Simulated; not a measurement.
**Single-point calculation of Al2O3**

The run: single-point calculation of Al2O3 (P-6m2, 5 atoms in the cell). Method and program: DFT LDA+D3(BJ), scalar-relativistic, plane waves, PAW, no spin polarisation.

The structure derives from a Materials Project entry. Figures and captions count atoms from 1; the log counts them from 0 in places.

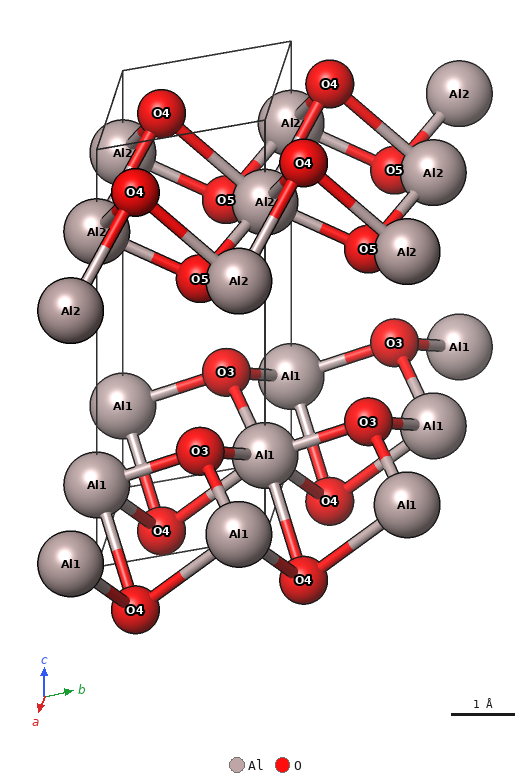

*The structure as given in the input (ball-and-stick view of the cell of the calculation, repeated 2 × 2 × 1, seen at an oblique angle; atoms are numbered from 1 in the order of the input).*

**Input file**
```yaml
crystal:
  lattice:
    - [2.8852, 0.0, 0.0]
    - [-1.4426, 2.498656495, 0.0]
    - [0.0, 0.0, 7.4079]
  atoms:
    - { symbol: Al, position: [0.0, 0.0, 0.1965910739] }
    - { symbol: Al, position: [0.0, 0.0, 0.8034089261] }
    - { symbol: O, position: [0.3333333333, 0.6666666667, 0.2931479054] }
    - { symbol: O, position: [0.6666666667, 0.3333333333, 0.0] }
    - { symbol: O, position: [0.3333333333, 0.6666666667, 0.7068520946] }
basis:
  ecutwfc: 520.0
kpoints:
  mp_grid: { grid: [9, 9, 4] }
hamiltonian:
  xc: lda
  dispersion: d3bj
scf:
  occupations: { method: gaussian, width: 0.05 }
output:
  forces: true
  stress: true
  eigenvalues: true
  write_density: true
  write_potential: true
  elf: true
  volumetric_format: npy
```

Command:
```bash
dft run input.yaml --threads 1 --pin off --max-ram 2048MiB --backend cpu --events-out ev --progress --plain --runs-dir out
```

**What the program printed**
```
Warning: the engine holds no damping parameters fitted to this dispersion correction and functional, so the run takes those fitted to pbe (hamiltonian.dispersion, under Limitations)
Engine: dft, x86_64-unknown-linux-gnu
Pseudopotentials: kind: paw
Pseudopotential: Al, paw, valence charge 3, recommended cutoff 420 eV (normal), Al.paw
Pseudopotential: O, paw, valence charge 6, recommended cutoff 420 eV (normal), O.paw
Functional definition: SPW92
  exchange = slater_x
  correlation = pw_c
Crystal: 5 atoms, lattice volume = 53.404 Å³
Basis set: ecut = 520 eV, 1467 PW (Γ)
Bands: 17, of which v1, the nominal top of the filled ones, is band 12 counted from 1 (11 counted from 0)
Symmetry: 12 space group operations
Space group: P-6m2 (ITA 187), of the structure as read, at distance tolerance 3.8e-5 Å
k-points: 36 of 324 (time reversal used)
Non-local potential: Al, projectors of the file, l = 0: 2, l = 1: 2, l = 2: 1
Non-local potential: O, projectors of the file, l = 0: 2, l = 1: 2, l = 2: 1
PAW form: soft (Blöchl's): semilocal exchange-correlation on the pseudo side does not see the compensation charge
PAW frozen core: Al, regenerated for the run's functional, and the local potential with it (the file was generated under x = pbe(κ = 0.804, μ = 0.2195149727645171), c = pbe(β = 0.06672455060314922))
PAW frozen core: O, regenerated for the run's functional, and the local potential with it (the file was generated under x = pbe(κ = 0.804, μ = 0.2195149727645171), c = pbe(β = 0.06672455060314922))
PAW one-centre angular grid: Al, 110 points (default); XC on 64 Gauss nodes
PAW one-centre angular grid: O, 110 points (default); XC on 64 Gauss nodes
Initial density: superposition of atomic densities (neutral atoms: chi_scale 0, normalization atom), corrected by the library's trained network
Initial wavefunctions: pseudopotential atomic-orbital guess
Functional: x = slater, c = lda
SCF iter   1: F=—  HF=-2699.321936 eV  |F-HF|=—  |Δ(HF+E_count)|=         —  Δρ=1.40e-2  dr2=9.69e-2  ethr=1.77e-3  ⟨swp⟩=6.2  Hψ=3694  notcnv=0
preconditioner: auto → none  [insulator: Δε(μ)=4.142 eV  Ē_g=15.429 eV  σ=0.050 eV  W_gap=1.00  n_scr=4 (ndim 8)  ℏωp=24.9 eV  f_vac=0.086  D(μ)=0.00/eV (n_scr^D=0)  ε∞_Penn≈3.6]
SCF iter   2: F=—  HF=-2699.299140 eV  |F-HF|=—  |Δ(HF+E_count)|=   2.28e-2  Δρ=7.85e-3  dr2=1.92e-2  ethr=4.04e-4  ⟨swp⟩=2.6  Hψ=1413  notcnv=0  defer=36
SCF iter   3: F=—  HF=-2699.293400 eV  |F-HF|=—  |Δ(HF+E_count)|=   5.74e-3  Δρ=1.88e-3  dr2=9.67e-4  ethr=8.02e-5  ⟨swp⟩=2.0  Hψ=1060  notcnv=0  defer=36
SCF iter   4: F=—  HF=-2699.293166 eV  |F-HF|=—  |Δ(HF+E_count)|=   2.34e-4  Δρ=1.04e-3  dr2=4.62e-4  ethr=4.03e-6  ⟨swp⟩=2.3  Hψ=942  notcnv=0  defer=36
SCF iter   5: F=—  HF=-2699.293050 eV  |F-HF|=—  |Δ(HF+E_count)|=   1.16e-4  Δρ=1.92e-4  dr2=1.05e-5  ethr=1.92e-6  ⟨swp⟩=2.2  Hψ=865  notcnv=0  defer=36
SCF iter   6: F=—  HF=-2699.293048 eV  |F-HF|=—  |Δ(HF+E_count)|=   2.16e-6  Δρ=4.56e-5  dr2=4.28e-7  ethr=4.36e-8  ⟨swp⟩=2.1  Hψ=928  notcnv=0  defer=36
SCF iter   7: F=-2699.293048 eV  HF=-2699.293048 eV  |F-HF|=7.99e-10  |Δ(HF+E_count)|=   3.16e-8  Δρ=8.20e-6  dr2=1.24e-8  ethr=4.17e-10  ⟨swp⟩=14.0  Hψ=4849  notcnv=0
SCF 1 converged in 7 iterations: F = -2699.293048 eV  dr2 = 1.24e-8
  greatest PAW one-centre occupation: 0.857 electrons in one spin orbital (limit 2), on the O atom at site 4 (counted from 0), in its partial waves of l = 0
SCF converged after 7 iterations
Free energy (F): -2699.293048 eV
Harris-Foulkes:  -2699.293048 eV  (|F-HF|=7.99e-10)
Internal energy: -2699.293048 eV  (E = F + TS)
E sigma→0 (E₀):  -2699.293048 eV
Fermi energy:    6.558511 eV
--- Per-component energies (eV) ---
  E_band       = -40.392852
  E_kinetic    = 577.628144
  E_local      = -1299.386599  (includes V_loc(G=0)·N_el)
  E_nonlocal   = 169.284651
  E_hartree    = 486.587294
  E_xc         = -298.823195
  E_vxc        = -341.851611  (∫ρ·V_xc dr)
  E_paw        = -1328.713345  (= ΣΔE_a)
  E_vpaw       = -119.245288  (= ΣTr[D̂ρ^β])
  E_aug_tail   = 0.002273  (compensation charges beyond the density's cutoff)
  E_ewald      = -1005.332296
  E_disp       = -0.942172  (pairwise vdW)
  E_core_change = 0.402198  (= ΣΔE_core)
  E_smearing   = -0.000000  (= −TS)
  E_closure    = -0.000000  (closes the sum)
  Σ components = -2699.293048   (vs F -2699.293048, Δ=0.00e0)
--- Forces (eV/Å), atoms counted from 1 ---
  atom   1  Al     0.00000000    -0.00000000    -0.16671501
  atom   2  Al    -0.00000000    -0.00000000     0.16671501
  atom   3  O     -0.00000000     0.00000000    -1.26524542
  atom   4  O     -0.00000000    -0.00000000     0.00000000
  atom   5  O      0.00000000     0.00000000     1.26524542
  max |Σ_I F_I| component: 1.67e-16 eV/Å
--- Stress (GPa, compression-positive) ---
      -15.165603       0.000000       0.000000
        0.000000     -15.165603       0.000000
        0.000000       0.000000     -19.744057
  P = ⅓ Tr σ = -16.6918 GPa (-166.918 kbar)
--- Band table (eV; the first three rows and the last of 36) ---
  k-point 0: bands = ["-13.8784", "-13.0334", "-11.8938", "-0.6200", "1.6539", "2.9662", "2.9662", "3.1281", "3.1281", "4.0103", "4.0103", "4.3435", "8.6799", "11.8438", "12.2396", "16.0026", "17.0268"]
  k-point 1: bands = ["-13.8617", "-13.0731", "-11.8669", "-0.7403", "1.9994", "2.9786", "2.9786", "3.1130", "3.1130", "4.0065", "4.0130", "4.0130", "8.9473", "11.4822", "12.3748", "16.0595", "17.2701"]
  k-point 2: bands = ["-13.8436", "-13.1128", "-11.8411", "-0.8443", "2.4643", "2.9946", "2.9946", "3.0944", "3.0944", "3.5441", "4.0157", "4.0157", "9.2511", "11.1473", "12.4421", "16.0899", "17.6536"]
  k-point 35: bands = ["-11.8371", "-11.8034", "-11.5422", "-0.8375", "-0.6372", "0.2173", "0.5043", "0.5489", "1.5313", "2.8874", "2.8998", "4.3947", "12.8636", "13.7509", "14.1848", "15.8150", "15.9263"]
```

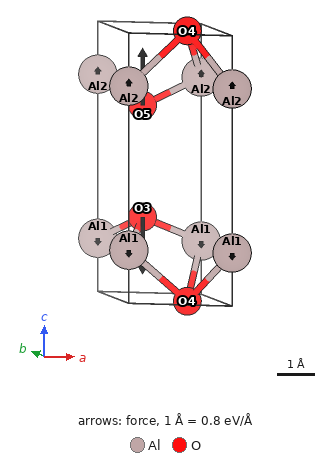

*Forces on the atoms as black arrows (ball-and-stick view of the cell of the calculation, seen slightly off an axis; atoms are numbered from 1 in the order of the input).*

The largest act on O3, O5 (1.27 eV/Å). The geometry is not a stationary point of this energy.

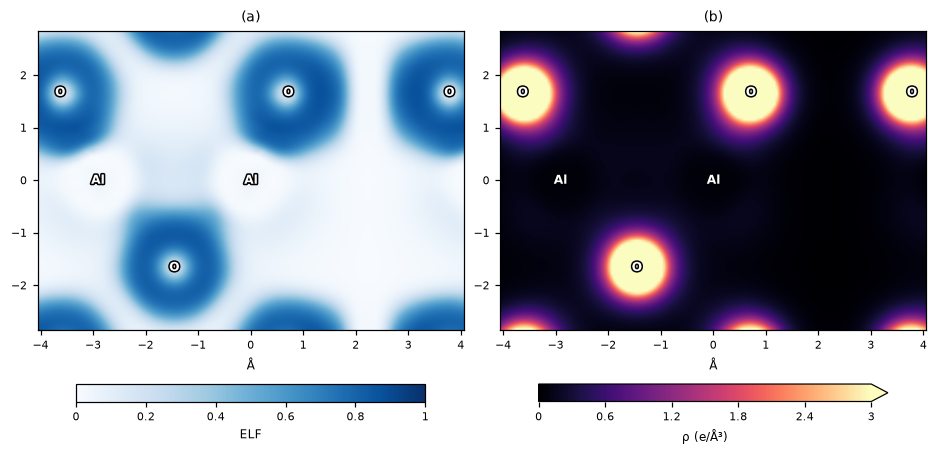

*(a) ELF; (b) valence charge density (pseudo) on the (110) plane of the conventional cell.*

The section cuts through Al and O sites. Al–O (1.81 Å): the density is about 0.72 e/Å³ at the midpoint; the ELF is about 0.80 at the midpoint. Away from the nuclei the density in this plane falls to 0.007 e/Å³ at its lowest. Core electrons are frozen (PAW), so the fields are smoothed inside the atomic spheres.

**Key numbers**

- outcome: converged
- space group (tolerance 0.01 Å): P-6m2 (187)
- electrons treated: 24
- free energy: −2699.2930 eV
- Fermi energy: 6.559 eV
- gap on the k-point mesh: 4.24 eV
- pressure: −16.69 GPa
- largest force (length of the vector): 1.265 eV/Å
- hardware: 1 thread of Intel Xeon @ 2.50GHz (Skylake/Cascade Lake), 32 GiB of memory available, shared host
- wall time: 6.1 s
- peak memory: 0.4 GiB

**Remarks**

Notes on the run: the dispersion correction has no parameters fitted for this combination and takes those fitted for PBE. The cell is under a tension of 16.7 GPa at this level, so it is not at its equilibrium volume.
